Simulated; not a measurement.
# Charge states of S_F in K₂TiF₆

S on an F site (S_F) in K₂TiF₆ (P3̄m1), in a supercell of 54 atoms. The energies are PBEsol results of an electronic-structure code. Formation energies are given with chemical potentials of the pure elements. For F that is the F-rich limit. Other conditions shift all charge states alike, by an amount that depends on the compounds of S too. The solid line is the lowest formation energy, dotted lines continue each charge state, and the slope is the charge.

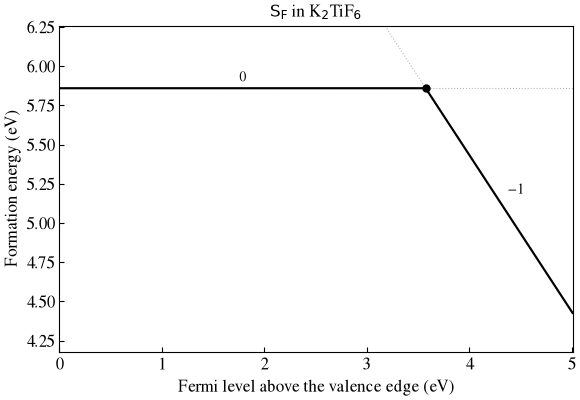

From the valence edge to the conduction edge the lowest charge state goes 0 → −1. The transition level is ε(0/−1) = 3.57 eV above the valence edge.

Charge states from 0 to −1 were run. The corrections for finite cell size reach 0.42 eV. The gap of 5.01 eV is that of PBEsol, which is as a rule too small; with a hybrid functional levels can move by an eV or more too. The chemical potential of S is that of the pure element; where a compound with the host's elements holds it more firmly, the true limit is lower, which raises all these energies alike and leaves the levels alone.

Unless a measurement is named, the values are calculated.

Wall times in the study that this comes from, which may hold more runs than are used here, all on 4 threads of Arm Neoverse V2, shared host:

| run | level | formula | atoms | charge | k-mesh | cutoff | wall time |
| --- | --- | --- | --- | --- | --- | --- | --- |
| cell relaxation | PBEsol | K2TiF6 | 9 | 0 | 6×6×6 | 420 eV | 16 s |
| DFPT phonons | PBEsol | K2TiF6 | 9 | 0 | 5×5×5 | 420 eV | 1.8 min |
| relaxation of atoms | PBEsol | K12Ti6SF35 | 54 | -1 | 1×1×1 | 420 eV | 32 s |
| relaxation of atoms | PBEsol, spin-polarised | K12Ti6SF35 | 54 | 0 | 1×1×1 | 420 eV | 2.2 min |
| relaxation of atoms and bands | PBEsol | K2TiF6 | 27 | 0 | 1×1×2 | 420 eV | 99 s |
| SCF, from a saved state | PBEsol | K12Ti6SF35 | 54 | -1 | 2×2×2 | 420 eV | 58 s |
| SCF and fields at the nuclei, from a saved state | PBEsol, spin-polarised | K12Ti6SF35 | 54 | 0 | 2×2×2 | 420 eV | 2.2 min |
| SCF and bands | PBEsol | K2TiF6 | 27 | 0 | 2×2×4 | 420 eV | 4 min |
| place-levels (post-processing) | PBEsol | K12Ti6SF35 | 54 | 0 | – | – | 0.13 s |

Each time is that of one step. Some steps read the files of earlier runs, which need not all be listed here.
